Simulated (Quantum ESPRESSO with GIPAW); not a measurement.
# Why Si(1) and Si(2) differ in the NMR of SiO₂

SiO₂, tetragonal, space group I4̄m2 (No. 119). Shieldings were computed by the GIPAW method with PBEsol in Quantum ESPRESSO, after the atoms had been relaxed in the given cell. The method adds up four parts: the currents of the core electrons, of the valence electrons as smooth waves, and two corrections for what these waves miss close to the nucleus, one diamagnetic and one paramagnetic.

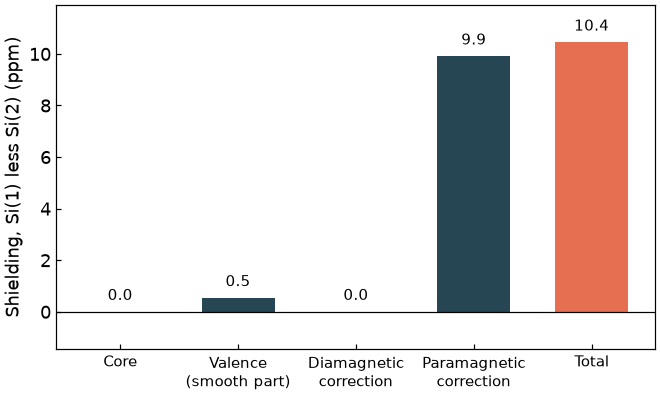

| site | neighbours | core | valence | diamagnetic corr. | paramagnetic corr. | shielding (ppm) |
| --- | --- | --- | --- | --- | --- | --- |
| Si(2) | four O at 1.63 Å, all of them bridging | 836.9 | −24.9 | 1.9 | −395.7 | 418.2 |
| Si(1) | four O at 1.61 to 1.63 Å, all of them bridging | 836.9 | −24.4 | 1.9 | −385.8 | 428.6 |

Si(1) is shielded by 10.4 ppm more than Si(2). Most of this, 9.9 ppm, comes from the paramagnetic correction. The core part is that of the free atom and so the same on both. The paramagnetic part depends on how easily the field mixes filled with empty states around the atom, which is where neighbours and bonds tell. SiO₂ normally takes another structure (P3₁21).

Wall times in the study that this comes from, which may hold more runs than are used here (PBEsol, SiO2, 15 atoms, k-mesh 3×3×3, cutoff 55 Ry), all on 4 MPI ranks of Arm Neoverse V1, shared host:

| program | run | wall time |
| --- | --- | --- |
| Quantum ESPRESSO's pw.x | SCF | 3.8 min |
| Quantum ESPRESSO's gipaw.x | NMR shieldings | 16 min |

Each time is that of one step. Some steps read the files of earlier runs, which need not all be listed here.

[This study's Quantum ESPRESSO runs used a patched development version (8.0dev).]
